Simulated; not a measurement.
# SnSb seen along its three axes

SnSb in the orthorhombic space group Cmcm; a = 7.447 Å, b = 10.841 Å and c = 5.403 Å. Cell and atoms were relaxed with PBEsol.

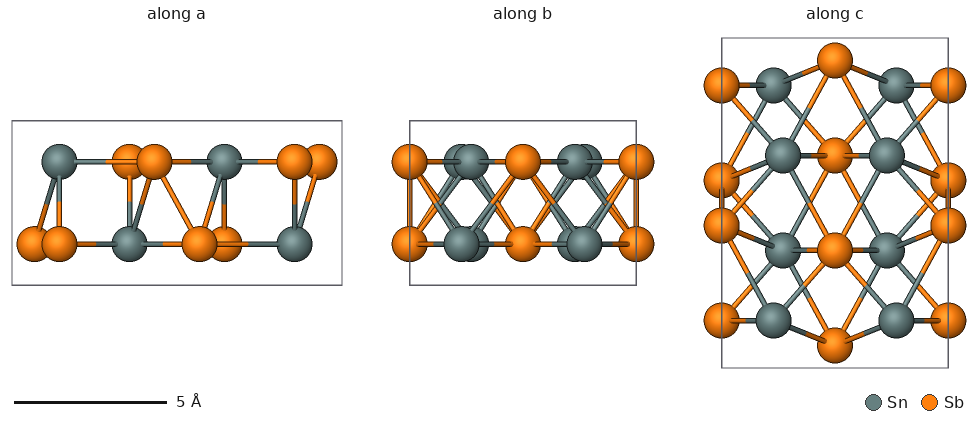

All three outlines are rectangles: b and c (10.84 by 5.40 Å) down a, a and c (7.45 by 5.40 Å) down b and a and b (7.45 by 10.84 Å) down c.

Atoms that lie behind one another merge in such a view: the 20 balls drawn show at 12 places down a, 14 places down b and 20 places down c.

The run says nothing on whether this crystal structure is the stable one.

The run (cell relaxation, PBEsol, SnSb, 8 atoms, k-mesh 8×6×6, cutoff 420 eV) took 3.8 min on 4 threads of Arm Neoverse V1, shared host.
